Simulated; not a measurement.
# Which phonons couple to the electrons of Cu

Copper (Cu), cubic, space group Fm3̄m (No. 225), a = 3.629 Å. Computed with PBE: phonons by linear response on 9 × 9 × 9 wavevectors and couplings interpolated to a 48 × 48 × 48 mesh, at the computed lattice constants.

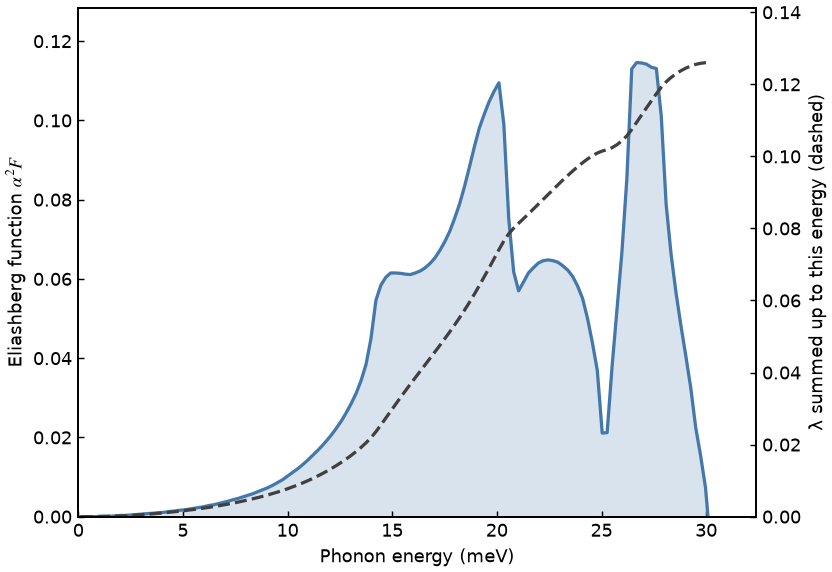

α²F counts the phonons at each energy, weighted by how strongly they scatter electrons at the Fermi level; λ is twice the integral of α²F(ω)/ω. The dashed line ends at λ = 0.13. Half of it comes from phonons under 19.0 meV, although α²F peaks at 26.7 meV: each phonon counts with one over its energy. The logarithmic mean of the phonon energies, weighted by the coupling, is 18.0 meV.

Measured cost: 5.2 min on 1 × NVIDIA GB200 (shared by up to 2 runs) with 16 threads of Arm Neoverse V2, shared host (DFPT phonons and electron-phonon coupling, PBE, Cu, 1 atom, k-mesh 27×27×27, cutoff 420 eV, q-mesh 9×9×9, dense mesh 48×48×48).
